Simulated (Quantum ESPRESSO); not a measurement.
# Core-hole calculation of the N K edge in Li2HN (Imm2), part 4 of 4

What does one-electron theory with a core hole give for the N K edge of Li2HN (Imm2)?

Quantum ESPRESSO 7.5; X-ray absorption near-edge structure, plane-wave PAW PBEsol, one-electron final states by a Lanczos continued fraction.

So far. Step 8 (Spectrum with FCH, N atom 1): The hole costs E(hole) − E(ground) = 397.82 eV, and the lowest empty level of the hole cell lies at 4.70 eV, which puts the zero at 402.52 eV. One term is added: -7.82 eV, since the hole is spin-paired here and a spin-polarised one costs that much less in the free atom (computed apart). The photon energy is then 394.70 eV.

**12. Cell without a hole, the energy reference**

Level of this step: plane-wave PAW DFT, PBEsol, scalar-relativistic, self-consistent field (Quantum ESPRESSO).

The cell and mesh change for the next run, so it gets a reference energy of its own.

The input, scf.in:

```
&control
   calculation='scf', prefix='x', pseudo_dir='../pp', outdir='tmp', tprnfor=.true.
/
&system
   ibrav=0, nat=4, ntyp=3, nbnd=10
   ecutwfc=50, ecutrho=410
   occupations='fixed'
/
&electrons
   conv_thr=4.0e-08, electron_maxstep=120
   mixing_beta=0.5
/
ATOMIC_SPECIES
N 1.0 N.pbesol-n-kjpaw.UPF
Li 1.0 Li.pbesol-sl-kjpaw.UPF
H 1.0 H.pbesol-n-kjpaw.UPF
CELL_PARAMETERS angstrom
  0.00000000 0.00000000 3.45514200
  3.54639000 0.00000000 0.00000000
  -1.77319500 2.70737500 1.72757100
ATOMIC_POSITIONS crystal
N    0.93843500 0.00000000 0.00000000
Li   0.80591300 0.71612500 0.43225000
Li   0.23816300 0.28387500 0.56775000
H    0.23748900 0.00000000 0.00000000
K_POINTS automatic
7 7 7 0 0 0
```

Command:

```console
$ OMP_NUM_THREADS=1 mpirun --oversubscribe --bind-to none -np 4 pw.x -nk 4 -in scf.in > scf.out
```

Output:

```text
     [... banner and references ...]
[banner, memory and clock lines left out]
using ibrav=0 with symmetry is DISCOURAGED, use correct ibrav instead

     G-vector sticks info

     bravais-lattice index     =            0
     lattice parameter (alat)  =       6.5293  a.u.
     unit-cell volume          =     223.8708 (a.u.)^3
     number of atoms/cell      =            4
     number of atomic types    =            3
     number of electrons       =        12.00
[...]
convergence has been achieved in  12 iterations

     negative rho (up, down):  7.581E-03 0.000E+00

     Forces acting on atoms (cartesian axes, Ry/au):

     atom    1 type  1   force =     0.00000000    0.00000000   -0.01115906
     atom    2 type  2   force =     0.00000000   -0.00128407   -0.00072583
     atom    3 type  2   force =     0.00000000    0.00128407   -0.00072583
     atom    4 type  3   force =     0.00000000    0.00000000    0.01261071

     Total force =     0.016968     Total SCF correction =     0.000093

     XML data file, charge density, pseudopotentials, collected wavefunctions
[key lines of the parts left out:]
!    total energy              =     -58.92942352 Ry
```

The job ended after 3.8 s (4 MPI ranks of Intel Xeon 6975P-C (Granite Rapids), shared host; peak memory 0.07 GiB; 14 s of CPU time).

**13. Cell with FCH, N atom 1**

A smaller cell brings the holes closer; here they are 3.5 Å apart.

Changed against the first core-hole run: supercell atoms from 16 to 4.

scf.in, as its differences from that of step 12:

```diff
@@ -7,2 +7,3 @@
    occupations='fixed'
+   tot_charge=1
 /
@@ -13,3 +14,3 @@
 ATOMIC_SPECIES
-N 1.0 N.pbesol-n-kjpaw.UPF
+N0 1.0 N.pbesol-n-kjpaw-1sch.UPF
 Li 1.0 Li.pbesol-sl-kjpaw.UPF
@@ -21,3 +22,3 @@
 ATOMIC_POSITIONS crystal
-N    0.93843500 0.00000000 0.00000000
+N0   0.93843500 0.00000000 0.00000000
 Li   0.80591300 0.71612500 0.43225000
```

Output:

```text
     [... banner and references ...]
[banner, memory and clock lines left out]
using ibrav=0 with symmetry is DISCOURAGED, use correct ibrav instead

     G-vector sticks info

     bravais-lattice index     =            0
     lattice parameter (alat)  =       6.5293  a.u.
     unit-cell volume          =     223.8708 (a.u.)^3
     number of atoms/cell      =            4
     number of atomic types    =            3
     number of electrons       =        12.00
[...]
convergence has been achieved in  10 iterations

     Forces acting on atoms (cartesian axes, Ry/au):

     atom    1 type  1   force =     0.00000000   -0.00000000    0.08403322
     atom    2 type  2   force =     0.00000000   -0.01014612    0.00554479
     atom    3 type  2   force =     0.00000000    0.01014612    0.00554479
     atom    4 type  3   force =     0.00000000   -0.00000000   -0.09512280

     Total force =     0.127974     Total SCF correction =     0.000241

     XML data file, charge density, pseudopotentials, collected wavefunctions
[key lines of the parts left out:]
!    total energy              =     -66.29763020 Ry
```

Wall time 3.9 s (4 MPI ranks); peak memory 0.07 GiB; 14 s of CPU time.

**14. Spectrum with FCH, N atom 1**

Changed against the first core-hole run: supercell atoms from 16 to 4.

The input, xspectra.in:

```
&input_xspectra
   calculation='xanes_dipole', edge='K'
   prefix='x', outdir='tmp', xiabs=1, xe0=2.7366
   xonly_plot=.false., x_save_file='xanes.sav'
   xniter=3000, xcheck_conv=20, xerror=0.005
   xcoordcrys=.false., xepsilon(1)=1, xepsilon(2)=0, xepsilon(3)=0
/
&plot
   xnepoint=413, xemin=-10, xemax=45, terminator=.true., cut_occ_states=.true.
   xgamma=0.4
/
&pseudos
   filecore='../N.wfc'
/
&cut_occ
   cut_desmooth=0.1, cut_stepl=0.05, cut_stepu=0.05, cut_ierror=1e-5
/
8 8 8 0 0 0
```

Command:

```console
$ OMP_NUM_THREADS=1 mpirun --oversubscribe --bind-to none -np 4 xspectra.x -nk 4 -in xspectra.in > xspectra.out
```

Output:

```text
     [... banner and references ...]
Reading input_file

     calculation: xanes_dipole

     xepsilon  [cartesian coordinates]:   1.000000   0.000000   0.000000

     xonly_plot: FALSE
        => complete calculation: Lanczos + spectrum plot

     filecore (core-wavefunction file): ../N.wfc

     main plot parameters:
        cut_occ_states: TRUE
        gamma_mode:  constant
        -> using xgamma [eV]:  0.40
        xemin [eV]: -10.00
        xemax [eV]:  45.00
        xnepoint:  413
        xe0 [eV]:   2.736600 (energy zero read in input file)

[...]
Results of STEP 1 successfully written in x_save_file
     x_save_file name:
     ->  xanes.sav
     x_save_file version:  2

     ... End STEP 1 ...

     ... Begin STEP 2 ...

     The spectrum is calculated using the following parameters:
        xe0 [eV]:    2.7366
        the occupied states are elimintate from the spectrum
        xemin [eV]: -10.00
        xemax [eV]:  45.00
        xnepoint:  413
        constant broadening parameter [eV]:    0.400
        Core level energy [eV]:  -409.9
         (from electron binding energy of neutral atoms in X-ray data booklet)

     Cross-section successfully written in xanes.dat

     ... End STEP 2 ...

                                END JOB XSpectra
```

The job ended after 35 s (4 MPI ranks; peak memory 0.09 GiB; 2.3 min of CPU time).

These settings depart from the first run's and aren't meant as converged.

The scaled spectrum changes by 20 % r.m.s. The highest intensity below 16 eV goes from 6.7 eV (1.96) to 6.3 eV (2.40).

```
E (eV)  first run  this run
  -2.0       0.06      0.05
  -0.5       0.14      0.12
   1.0       0.92      0.72
   2.5       1.03      1.40
   4.0       1.31      1.22
   5.5       1.62      1.47
   7.0       1.83      1.27
   8.5       0.99      1.16
  10.0       0.57      0.58
  11.5       0.46      0.46
  13.0       0.39      0.39
  14.5       0.91      0.92
  16.0       1.00      1.04
  17.5       1.19      1.43
  19.0       0.69      0.63
  20.5       0.58      0.44
  22.0       0.59      0.49
  23.5       0.69      0.68
  25.0       0.51      0.53
  26.5       0.52      0.50
  28.0       0.39      0.40
  29.5       0.40      0.37
  31.0       0.43      0.41
```

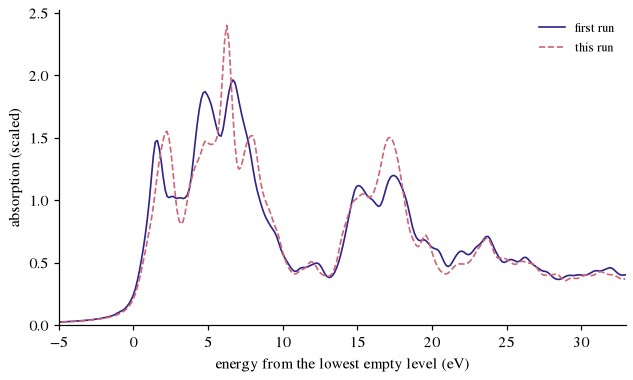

This run beside the first core-hole run.

**15. What the core hole does**

Both curves are counted from their own zero, so only the shift of weight within the empty states shows.

```
E (eV)  no hole   FCH
  -2.0     0.04  0.06
  -1.0     0.07  0.10
   0.0     0.15  0.24
   1.0     0.52  0.92
   2.0     1.05  1.18
   3.0     0.75  1.02
   4.0     0.96  1.31
   5.0     1.27  1.83
   6.0     1.65  1.56
   7.0     2.11  1.83
   8.0     1.60  1.26
   9.0     1.29  0.83
  10.0     0.70  0.57
  11.0     0.61  0.44
  12.0     0.44  0.48
  13.0     0.40  0.39
  14.0     0.76  0.62
  15.0     1.02  1.11
  16.0     0.88  1.00
  17.0     1.35  1.12
  18.0     1.15  1.10
  19.0     0.91  0.69
  20.0     0.69  0.62
  21.0     0.67  0.47
  22.0     0.67  0.59
  23.0     0.82  0.63
  24.0     0.70  0.66
  25.0     0.67  0.51
  26.0     0.68  0.52
  27.0     0.51  0.46
  28.0     0.45  0.39
  29.0     0.44  0.39
  30.0     0.44  0.40
  31.0     0.50  0.43
  32.0     0.44  0.46
```

With each curve scaled to its own mean, the area from −2 to 6 eV with the hole is 7.5 against 5.6, and the centre of weight from −1 to 20 eV moves by -0.7 eV: the hole pulls the absorber's empty states down.

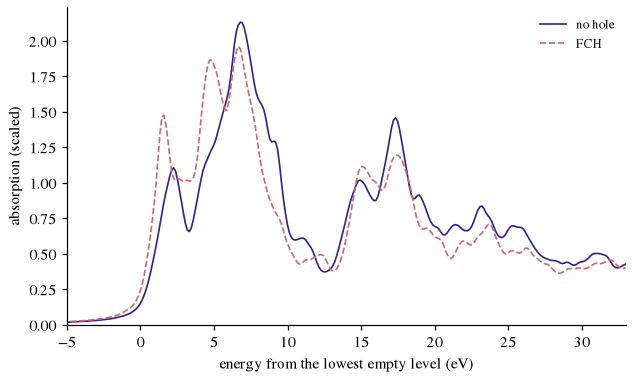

The N K edge with and without the core hole, each from its own zero; the highest intensity below 16 eV lies at 6.7 eV with the hole.

**16. What came out**

* absorber and edge: N K, atom 1 of the ground-state input (counted from 1)
* surroundings: 1 H at 1.03 Å, 2 Li at 2.11 Å, 4 Li at 2.14 Å and 2 Li at 2.54 Å (9-fold, site symmetry mm2)
* highest intensity below 16 eV: 6.7 eV above the zero, height 1.96
* photon energy of the zero, with the added terms: 394.7 eV (raw 402.5 eV; PBEsol puts this hole about 2 eV below PBE, itself good to a few eV)

In words: The N K edge of atom 1, with 1 H at 1.03 Å, 2 Li at 2.11 Å, 4 Li at 2.14 Å and 2 Li at 2.54 Å (9-fold, site symmetry mm2), has its highest intensity of the first 16 eV at 6.7 eV above the zero, near 401 eV in photon energy (PBEsol puts this hole about 2 eV below PBE, itself good to a few eV), 2.0 times the mean level of the first 20 eV (Lorentzian half width 0.4 eV). With each curve scaled to its own mean, the area from −2 to 6 eV with the hole is 7.5 against 5.6, and the centre of weight from −1 to 20 eV moves by -0.7 eV: the hole pulls the absorber's empty states down. The neutral-cell energy lies +0.9 eV from the charged-cell zero, a gap made of the charged-cell error and of where the added electron settles. A cell with holes 3.5 Å apart changes the curve by 20 % r.m.s. (20 % after the best shift). At the N K edge of atom 1 polarisation matters most near 1.5 eV, where the curves differ by 3.4 on this scale. The holes are only 5.0 Å apart, so the shape is probably not converged with cell size; no larger cell was run here. Lifetime broadening is put in by hand, and intensities beyond about 20 eV depend on it and on the partial waves; weight that the partial waves miss at high energy is lost. The structure is a computed Materials Project entry and may be a hypothetical form.

[Banner, clock and machine lines of the logs are left out without a mark of their own.]

[Logs are printed without paths, hosts, clocks, repeated set-up lines and the standing remarks that a program may print on its own settings, such as how far it seeks lower states.]

[Hosts, paths, dates, database ids (printed as entryN), source tags and the programs' standing remarks are cut or masked in the printed files.]

[Lists of maxima count a maximum above −3 eV only where it reaches 4 % of the highest in the window and stands out from its surroundings by 2 % of it (1.5 % where it reaches 55 %); shoulders and weaker maxima are passed over, and of the rest the first, up to two pre-edge ones and the few strongest are named.]
